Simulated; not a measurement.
# Sn_Ga in GaP: formation energy and charge states

Sn on a Ga site (Sn_Ga) in GaP (F4̄3m), in a supercell of 54 atoms. The total energies were computed with r²SCAN. Formation energies are given with chemical potentials of the pure elements. For Ga that is the Ga-rich limit. Other conditions shift all charge states alike, by an amount that depends on the compounds of Sn too. Each straight piece belongs to one charge state, whose charge is the slope; dots mark the transition levels.

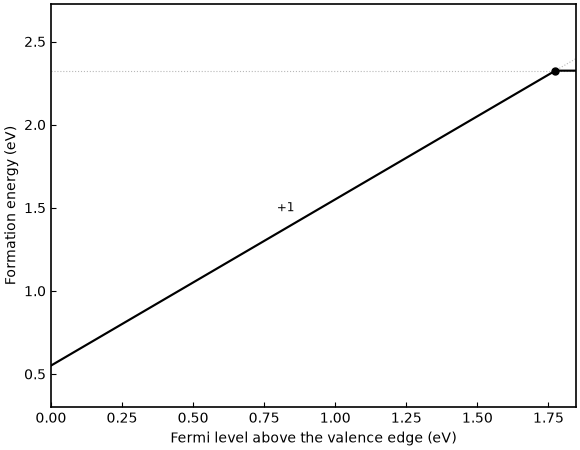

From the valence edge to the conduction edge the lowest charge state goes +1 → 0. The transition level is ε(+1/0) = 1.77 eV, counted from the valence edge. ε(+1/0) lies so close to a band edge that a cell of 54 atoms can't tell it from a shallow level.

| charge state | formation energy at the valence edge (eV) | at the conduction edge (eV) |
| --- | --- | --- |
| +1 | 0.55 | 2.40 |
| 0 | 2.32 | 2.32 |

Charge states from +1 to −1 were run. In charge state −1 carriers would sit in a band of the host, so it is left out. The corrections for finite cell size reach 0.29 eV. The gap is 1.85 eV in r²SCAN, as a rule still less than the measured one. Sn is taken from the pure element. If one of its compounds is more stable under these conditions, the defect costs more, by the same amount in every charge state.

Wall times in the study that this comes from, which may hold more runs than are used here, all on 4 threads of Arm Neoverse V1, shared host:

| run | level | formula | atoms | charge | k-mesh | cutoff | runs | wall time |
| --- | --- | --- | --- | --- | --- | --- | --- | --- |
| relaxation of atoms | r2SCAN | Ga26SnP27 | 54 | -1 | 2×2×2 | 500 eV | 1 | 10 min |
| relaxation of atoms | r2SCAN, spin-polarised | Ga26SnP27 | 54 | 0 | 2×2×2 | 500 eV | 1 | 24 min |
| relaxation of atoms | r2SCAN | Ga26SnP27 | 54 | +1 | 2×2×2 | 500 eV | 1 | 7.4 min |
| relaxation of atoms | r2SCAN, spin-polarised | Ga26SnP27 | 54 | -1 | 2×2×2 | 500 eV | 1 | 33 min |
| relaxation of atoms | r2SCAN | GaP | 2 | 0 | 6×6×6 | 500 eV | 1 | 2.3 s |
| SCF, from a saved state | r2SCAN | Ga26SnP27 | 54 | -1 | 2×2×2 | 500 eV | 1 | 1.8 min |
| SCF, from a saved state | r2SCAN, spin-polarised | Ga26SnP27 | 54 | 0 | 2×2×2 | 500 eV | 3 | 6.3 to 7 min each |
| SCF and fields at the nuclei, from a saved state | r2SCAN, spin-polarised | Ga26SnP27 | 54 | 0 | 2×2×2 | 500 eV | 1 | 3.5 min |
| SCF, from a saved state | r2SCAN | Ga26SnP27 | 54 | +1 | 2×2×2 | 500 eV | 1 | 1.7 min |
| SCF and fields at the nuclei, from a saved state | r2SCAN, spin-polarised | Ga26SnP27 | 54 | -1 | 2×2×2 | 500 eV | 1 | 3.4 min |
| SCF and bands | r2SCAN | GaP | 2 | 0 | 6×6×6 | 500 eV | 1 | 3.6 s |
| place-levels (post-processing) | r2SCAN | Ga26SnP27 | 54 | 0 | – | – | 1 | 0.44 s |

Each time is that of one step. Some steps read the files of earlier runs, which need not all be listed here.
